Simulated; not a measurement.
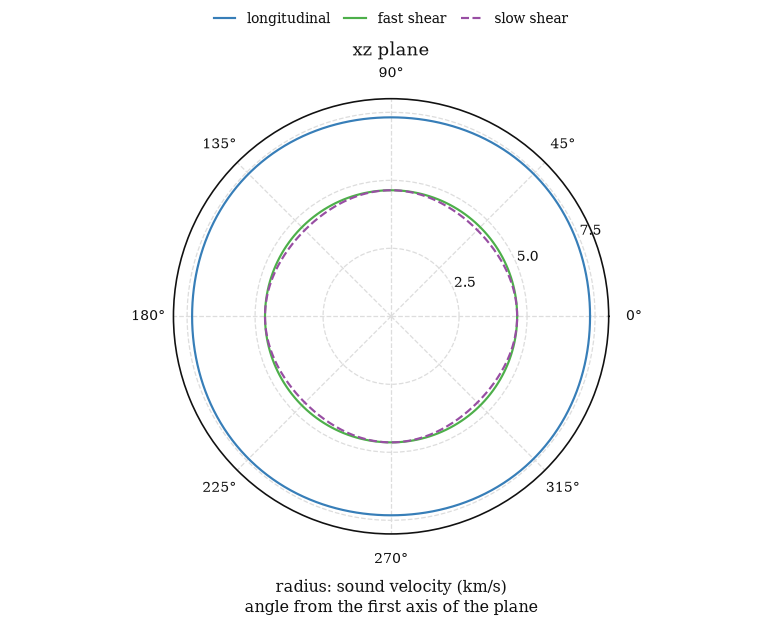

The plot gives the computed sound velocities against the direction of travel in the xz plane, from the elastic constants and the density for YN, space group Fm-3m (No. 225).

Starting cell:
```
CELL_PARAMETERS angstrom
0.00000 2.43850 2.43850
2.43850 0.00000 2.43850
2.43850 2.43850 0.00000
ATOMIC_POSITIONS crystal
Y 0.00000 0.00000 0.00000
N 0.50000 0.50000 0.50000
```

How it was computed, with an electronic-structure code: plane-wave DFT, no spin polarisation; elastic constants in Voigt order on the axes of the given cell. Level: LDA.

- k mesh: 7×7×7
- occupations: Fermi–Dirac
- smearing width: 0.05 eV
- potentials: built-in PAW
- wave cutoff: 420 eV
- density cutoff: 1680 eV
- program settings: xc grid level 1

How fast does sound travel along the Cartesian axes?

Answer. Along x the longitudinal wave runs at 7.32 km/s and the transverse ones at 4.64 and 4.64 km/s, the same along y and z; along x + y they run at 7.41, 4.64 and 4.49 km/s (density 5.89 g/cm³).

Keep in mind: cell stressed by over 3 GPa.

Run time: the LDA elastic-constant run behind this (2 atoms in its input) took 2.2 s (wall time) on 2 threads of Arm Neoverse V2, with a peak memory of 0.3 GiB. The host was shared with other jobs. The program was a development build.
